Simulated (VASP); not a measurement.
# Electron bands of Hf

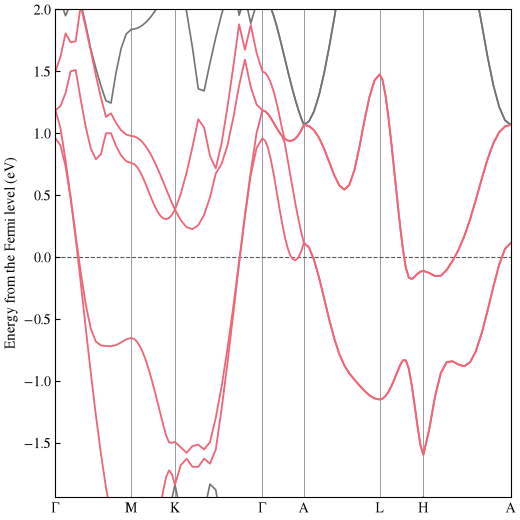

Hafnium (Hf) in the hexagonal space group P6₃/mmc, a = 3.109 Å and c = 4.919 Å. These bands were calculated in VASP with the PBE functional (14 × 14 × 8 k-points). Zero is the Fermi level.

Four bands cross the Fermi level on these lines, so there is no gap. The lowest of them runs from −2.51 eV at M to 0.96 eV at Γ. Another, higher up, runs from −1.60 eV at H to 1.19 eV at Γ. No spin–orbit coupling is included, which for Hf changes the bands noticeably.

Cost of the run (VASP, SCF and bands, PBE, Hf, 2 atoms, k-mesh 14×14×8, cutoff 400 eV): 33 s of wall time on 2 MPI ranks of AMD EPYC 7R43 (Zen 3), shared host.
